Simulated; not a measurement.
# C2H7AlClN: one molecule under many settings

Aim: run C2H7AlClN under a spread of inputs, and see what each costs and gives.

Method: the settings change from run to run; program: unnamed code, Gaussian basis.

## Step 1: The relaxed structure

The structure was relaxed beforehand with PBE0-D4 in a triple-zeta def2 set.

SMILES `C[NH][Al]([CH3])[Cl]`, 12 atoms, charge 0, spin multiplicity 1.

Atoms are counted from 1 here; the program's logs count them from 0.

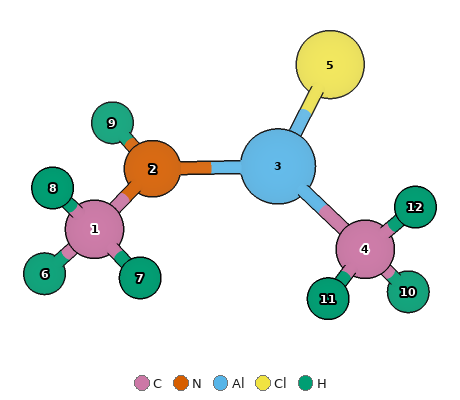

The geometry (carbon pink, nitrogen orange, aluminium blue, chlorine yellow, hydrogen teal); atoms are numbered from 1 in the order of the file.

## Step 2: CAM-B3LYP/6-31G

Set apart from the defaults: relativity set to none, high accuracy.

The input, in.yaml:

```yaml
crystal:
  periodic: [false, false, false]
  atoms:
    - {symbol: C, position_ang: [-1.496809, 0.749895, 0.896260]}
    - {symbol: N, position_ang: [-0.182444, 1.176994, 0.468142]}
    - {symbol: Al, position_ang: [1.062592, 0.253305, -0.369084]}
    - {symbol: C, position_ang: [0.878936, -1.602885, -0.893025]}
    - {symbol: Cl, position_ang: [2.834519, 1.316362, -0.787220]}
    - {symbol: H, position_ang: [-2.298113, 1.331044, 0.424786]}
    - {symbol: H, position_ang: [-1.658448, -0.296389, 0.625565]}
    - {symbol: H, position_ang: [-1.626057, 0.824184, 1.982481]}
    - {symbol: H, position_ang: [0.000341, 2.141362, 0.702950]}
    - {symbol: H, position_ang: [1.000436, -1.712890, -1.974500]}
    - {symbol: H, position_ang: [-0.092421, -2.020923, -0.618563]}
    - {symbol: H, position_ang: [1.654467, -2.215257, -0.423892]}
basis:
  gaussian: {orbitals: 6-31G}
hamiltonian: {xc: {name: CAM-B3LYP}, pseudopotentials: {relativity: none}}
accuracy: high
output: {forces: true}
```

Run with:

```
$ dft run in.yaml --threads 4 --pin off --events-out ev --progress --plain --max-ram 10444MiB
```

The log of the run, cut to the lines that bear on the results:

```text
Functional definition: CAM-B3LYP
  name "CAM-B3LYP"
  cite "Yanai, Tew & Handy, Chem. Phys. Lett. 393, 51 (2004) doi:10.1016/j.cplett.2004.06.011"
  cite "Iikura, Tsuneda, Yanai & Hirao, J. Chem. Phys. 115, 3540 (2001) doi:10.1063/1.1383587"
  cite "Becke, Phys. Rev. A 38, 3098 (1988) doi:10.1103/PhysRevA.38.3098"
  cite "Lee, Yang & Parr, Phys. Rev. B 37, 785 (1988) doi:10.1103/PhysRevB.37.785"
  cite "Vosko, Wilk & Nusair, Can. J. Phys. 58, 1200 (1980) doi:10.1139/p80-159"
[...]
  # Exact exchange under (alpha + beta erf(omega r))/r, Becke's under what is left of 1/r.
[...]
1758 factors; integrals over basis functions are off by at most 6.0e-9 eV
506 factors; integrals over basis functions are off by at most 2.6e-9 eV
[...]
mean field -22796.34264837 eV, -837.7501404114 hartree, gradient 4.2e-8 eV, S^2 0.000000; 0 other end points of the search recorded, 0 dependent functions left out
[...]
reference -22796.34266988 eV, -837.7501412020 hartree; 28, 28 occupied and 39, 39 virtual orbitals, 1758 factors
Total energy: -22796.34266988 eV, -837.7501412020 hartree
Atom 0 at    -1.496809     0.749895     0.896260 Å, force    -0.453449    -0.245706     0.115295 eV/Å
Atom 1 at    -0.182444     1.176994     0.468142 Å, force     0.128820     0.381841     0.068888 eV/Å
Atom 2 at     1.062592     0.253305    -0.369084 Å, force    -0.937013    -0.877840     0.118216 eV/Å
Atom 3 at     0.878936    -1.602885    -0.893025 Å, force     0.070048    -0.125347    -0.070111 eV/Å
Atom 4 at     2.834519     1.316362    -0.787220 Å, force     1.174678     0.722801    -0.271345 eV/Å
Atom 5 at    -2.298113     1.331044     0.424786 Å, force    -0.007560     0.032280    -0.019194 eV/Å
Atom 6 at    -1.658448    -0.296389     0.625565 Å, force    -0.026363    -0.051972    -0.005544 eV/Å
Atom 7 at    -1.626057     0.824184     1.982481 Å, force     0.014495     0.015746     0.032011 eV/Å
Atom 8 at     0.000341     2.141362     0.702950 Å, force     0.061772     0.197983     0.037639 eV/Å
Atom 9 at     1.000436    -1.712890    -1.974500 Å, force    -0.006790    -0.019701    -0.055096 eV/Å
Atom 10 at    -0.092421    -2.020923    -0.618563 Å, force    -0.046127     0.015315     0.024121 eV/Å
Atom 11 at     1.654467    -2.215257    -0.423892 Å, force     0.027489    -0.045401     0.025120 eV/Å
Dipole moment:    -0.618896    -0.246561     0.186762 e Å
```

It took 4.1 s on 4 threads of Arm Neoverse V1, shared host; peak memory 0.3 GiB.

Largest force 1.406 eV/Å, dipole 3.32 D.

## Step 3: BLYP/def2-TZVPP

Options: relativity set to scalar.

Edit in.yaml of step 2 so:

```diff
@@ -16,5 +16,3 @@
 basis:
-  gaussian: {orbitals: 6-31G}
-hamiltonian: {xc: {name: CAM-B3LYP}, pseudopotentials: {relativity: none}}
-accuracy: high
-output: {forces: true}
+  gaussian: {orbitals: def2-TZVPP}
+hamiltonian: {xc: {name: BLYP}, pseudopotentials: {relativity: scalar}}
```

The command is unchanged.

The log of the run:

```text
Functional definition: BLYP
  name "BLYP"
  cite "Becke, Phys. Rev. A 38, 3098 (1988) doi:10.1103/PhysRevA.38.3098"
  cite "Lee, Yang & Parr, Phys. Rev. B 37, 785 (1988) doi:10.1103/PhysRevB.37.785"
  parameter beta = 0.0042
  parameter a = 0.04918
  parameter b = 0.132
  parameter c = 0.2533
  parameter d = 0.349
  exchange = b88_x(beta = beta)
  correlation = lyp_c(a = a, b = b, c = c, d = d)
1491 factors; their error is unknown
mean field evaluation 1: about -22823.8472 eV, gradient 1.1e2 eV
mean field evaluation 2: about -22746.2835 eV, gradient 1.8e2 eV
mean field evaluation 4: about -22846.6720 eV, gradient 2.2e1 eV
mean field evaluation 8: about -22847.7058 eV, gradient 1.7e-1 eV
mean field evaluation 16: about -22847.6798 eV, gradient 5.0e-4 eV
mean field -22847.67981492 eV, -839.6367464847 hartree, gradient 7.1e-5 eV, S^2 0.000000; 0 other end points of the search recorded, 0 dependent functions left out
reference -22847.68023757 eV, -839.6367620166 hartree; 28, 28 occupied and 247, 247 virtual orbitals, 1491 factors
Total energy: -22847.68023757 eV, -839.6367620166 hartree
Relativity: scalar
```

Run time: 2.8 s. Hardware: 4 threads of Arm Neoverse V1, shared host; peak memory 0.37 GiB.

## Step 4: wB97X/aug-cc-pVTZ

This run has charge -1, multiplicity 2.

Edit in.yaml of step 3 so:

```diff
@@ -16,3 +16,6 @@
 basis:
-  gaussian: {orbitals: def2-TZVPP}
-hamiltonian: {xc: {name: BLYP}, pseudopotentials: {relativity: scalar}}
+  gaussian: {orbitals: aug-cc-pVTZ}
+total_charge: -1
+magnetization: {spin_polarized: true, initial_magnetization: 1}
+hamiltonian: {xc: {name: wB97X}}
+output: {forces: true}
```

The command is unchanged.

The log of the run, cut to the lines that bear on the results:

```text
Functional definition: wB97X
  name "wB97X"
  cite "Chai & Head-Gordon, J. Chem. Phys. 128, 084106 (2008) doi:10.1063/1.2834918"
  cite "Becke, J. Chem. Phys. 107, 8554 (1997) doi:10.1063/1.475007"
[...]
  # The coefficients of nought are those of the uniform gas.
[...]
      + exact_x_lr(omega)
[...]
      + integral(e_c_pw_opposite_spin*poly(b97_u_opposite, 1, cos1, cos2, cos3, cos4))
1752 factors; their error is unknown
652 factors; integrals over basis functions are off by at most 3.0e-5 eV
[...]
mean field -22801.55114549 eV, -837.9415491503 hartree, gradient 1.7e-8 eV, S^2 0.750681; 6 other end points of the search recorded, 0 dependent functions left out
[...]
reference -22801.55114935 eV, -837.9415492922 hartree; 29, 28 occupied and 370, 371 virtual orbitals, 1752 factors
Total energy: -22801.55114935 eV, -837.9415492922 hartree
[...]
Atom 2 at     1.062592     0.253305    -0.369084 Å, force    -0.404159    -0.389175     0.045423 eV/Å
Atom 3 at     0.878936    -1.602885    -0.893025 Å, force     0.077244    -0.018969    -0.039004 eV/Å
Atom 4 at     2.834519     1.316362    -0.787220 Å, force     0.311938     0.220207    -0.062236 eV/Å
Atom 5 at    -2.298113     1.331044     0.424786 Å, force     0.055899    -0.049246     0.018842 eV/Å
Atom 6 at    -1.658448    -0.296389     0.625565 Å, force     0.009263     0.048509     0.011508 eV/Å
Atom 7 at    -1.626057     0.824184     1.982481 Å, force     0.016482    -0.019335    -0.072096 eV/Å
Atom 8 at     0.000341     2.141362     0.702950 Å, force    -0.038594    -0.052913    -0.000872 eV/Å
Atom 9 at     1.000436    -1.712890    -1.974500 Å, force    -0.021572    -0.009121     0.003633 eV/Å
Atom 10 at    -0.092421    -2.020923    -0.618563 Å, force     0.044120     0.026743    -0.009929 eV/Å
Atom 11 at     1.654467    -2.215257    -0.423892 Å, force    -0.019431    -0.010207     0.007645 eV/Å
Dipole moment:     1.263089     1.030804    -0.200213 e Å
```

Run time: 6.9 min. Hardware: 4 threads of Arm Neoverse V1, shared host; peak memory 3.9 GiB.

Largest force 0.563 eV/Å, ⟨S²⟩ 0.751.

## Step 5: PBEsol/aug-cc-pVDZ

This run has atoms shaken by 0.08 Å.

The input, in.yaml:

```yaml
crystal:
  periodic: [false, false, false]
  atoms:
    - {symbol: C, position_ang: [-1.523873, 0.642885, 0.911101]}
    - {symbol: N, position_ang: [-0.234770, 1.172054, 0.303773]}
    - {symbol: Al, position_ang: [1.070743, 0.190280, -0.459465]}
    - {symbol: C, position_ang: [0.925596, -1.563743, -0.966731]}
    - {symbol: Cl, position_ang: [2.932035, 1.310836, -0.824265]}
    - {symbol: H, position_ang: [-2.371976, 1.254356, 0.437544]}
    - {symbol: H, position_ang: [-1.603735, -0.325540, 0.657212]}
    - {symbol: H, position_ang: [-1.636504, 0.797345, 1.980630]}
    - {symbol: H, position_ang: [0.017589, 2.076492, 0.859934]}
    - {symbol: H, position_ang: [1.062089, -1.711272, -1.988871]}
    - {symbol: H, position_ang: [0.029279, -2.049468, -0.693125]}
    - {symbol: H, position_ang: [1.674085, -2.225742, -0.458517]}
basis:
  gaussian: {orbitals: aug-cc-pVDZ}
hamiltonian: {xc: {name: PBEsol}}
```

The command is unchanged.

The log of the run:

```text
Functional definition: PBEsol
  name "PBEsol"
  cite "Perdew et al., Phys. Rev. Lett. 100, 136406 (2008) doi:10.1103/PhysRevLett.100.136406"
  cite "Perdew, Burke & Ernzerhof, Phys. Rev. Lett. 77, 3865 (1996) doi:10.1103/PhysRevLett.77.3865"
  parent pbesol
  exchange = pbesol_x
  correlation = pbesol_c
1803 factors; their error is unknown
mean field evaluation 1: about -22716.0852 eV, gradient 9.9e1 eV
mean field evaluation 2: about -22640.0725 eV, gradient 1.8e2 eV
mean field evaluation 4: about -22738.5856 eV, gradient 1.9e1 eV
mean field evaluation 8: about -22739.3806 eV, gradient 1.1e-1 eV
mean field evaluation 16: about -22739.3237 eV, gradient 3.7e-4 eV
mean field -22739.32374415 eV, -835.6547343304 hartree, gradient 2.0e-5 eV, S^2 0.000000; 0 other end points of the search recorded, 0 dependent functions left out
reference -22739.32383735 eV, -835.6547377552 hartree; 28, 28 occupied and 158, 158 virtual orbitals, 1803 factors
Total energy: -22739.32383735 eV, -835.6547377552 hartree
```

Run time: 3 s. Hardware: 4 threads of Arm Neoverse V1, shared host; peak memory 0.29 GiB.

## Step 6: revPBE0/def2-mTZVP

Set apart from the defaults: charge -1, multiplicity 2, atoms shaken by 0.03 Å, the search for lower states set to off.

The input, in.yaml:

```yaml
crystal:
  periodic: [false, false, false]
  atoms:
    - {symbol: C, position_ang: [-1.497730, 0.667066, 0.889889]}
    - {symbol: N, position_ang: [-0.162250, 1.189724, 0.494705]}
    - {symbol: Al, position_ang: [1.039568, 0.220816, -0.440066]}
    - {symbol: C, position_ang: [0.868698, -1.606947, -0.958032]}
    - {symbol: Cl, position_ang: [2.807574, 1.301785, -0.777078]}
    - {symbol: H, position_ang: [-2.259973, 1.354726, 0.384899]}
    - {symbol: H, position_ang: [-1.645245, -0.278423, 0.618692]}
    - {symbol: H, position_ang: [-1.662561, 0.842459, 1.945702]}
    - {symbol: H, position_ang: [0.024854, 2.080943, 0.673383]}
    - {symbol: H, position_ang: [1.036013, -1.701956, -2.018341]}
    - {symbol: H, position_ang: [-0.116720, -2.048347, -0.646933]}
    - {symbol: H, position_ang: [1.668668, -2.211049, -0.394125]}
basis:
  gaussian: {orbitals: def2-mTZVP}
total_charge: -1
magnetization: {spin_polarized: true, initial_magnetization: 1}
hamiltonian: {xc: {name: revPBE0}}
scf: {lower_state_search: off}
output: {forces: true}
```

Launched as before.

The log of the run, cut to the lines that bear on the results:

```text
Functional definition: revPBE0
  name "revPBE0"
  cite "Zhang & Yang, Phys. Rev. Lett. 80, 890 (1998) doi:10.1103/PhysRevLett.80.890"
  cite "Adamo & Barone, J. Chem. Phys. 110, 6158 (1999) doi:10.1063/1.478522"
  cite "Perdew, Burke & Ernzerhof, Phys. Rev. Lett. 77, 3865 (1996) doi:10.1103/PhysRevLett.77.3865"
[...]
1139 factors; integrals over basis functions are off by at most 1.1e-3 eV
[...]
mean field -22795.30610929 eV, -837.7120483029 hartree, gradient 3.3e-6 eV, S^2 0.751812; 0 other end points of the search recorded, 0 dependent functions left out
[...]
reference -22795.30615739 eV, -837.7120500707 hartree; 29, 28 occupied and 93, 94 virtual orbitals, 1139 factors
Total energy: -22795.30615739 eV, -837.7120500707 hartree
Atom 0 at    -1.497730     0.667066     0.889889 Å, force     1.078881     6.872050     0.073293 eV/Å
[...]
Atom 4 at     2.807574     1.301785    -0.777078 Å, force     1.706880     0.622090     0.365903 eV/Å
Atom 5 at    -2.259973     1.354726     0.384899 Å, force     0.304727    -1.081678     0.283480 eV/Å
Atom 6 at    -1.645245    -0.278423     0.618692 Å, force    -0.537912    -3.994633    -1.159189 eV/Å
Atom 7 at    -1.662561     0.842459     1.945702 Å, force    -0.155136    -0.452176     0.657472 eV/Å
Atom 8 at     0.024854     2.080943     0.673383 Å, force     0.449648     4.745425     1.167969 eV/Å
Atom 9 at     1.036013    -1.701956    -2.018341 Å, force    -0.068782    -0.060256    -0.371634 eV/Å
Atom 10 at    -0.116720    -2.048347    -0.646933 Å, force     0.602172     0.265849    -0.483323 eV/Å
Atom 11 at     1.668668    -2.211049    -0.394125 Å, force    -0.569591     0.009358    -0.623344 eV/Å
Dipole moment:    -0.089128     0.077324     0.842720 e Å
Checks for a lower state left out: stability, starts, cluster_reference, orbital_swaps, neighbouring_geometries, increment
```

Run time: 3.1 s. Hardware: 4 threads of Arm Neoverse V1, shared host; peak memory 0.27 GiB.

Largest force 6.957 eV/Å, ⟨S²⟩ 0.752.

(Continued in part 2 of 2.)
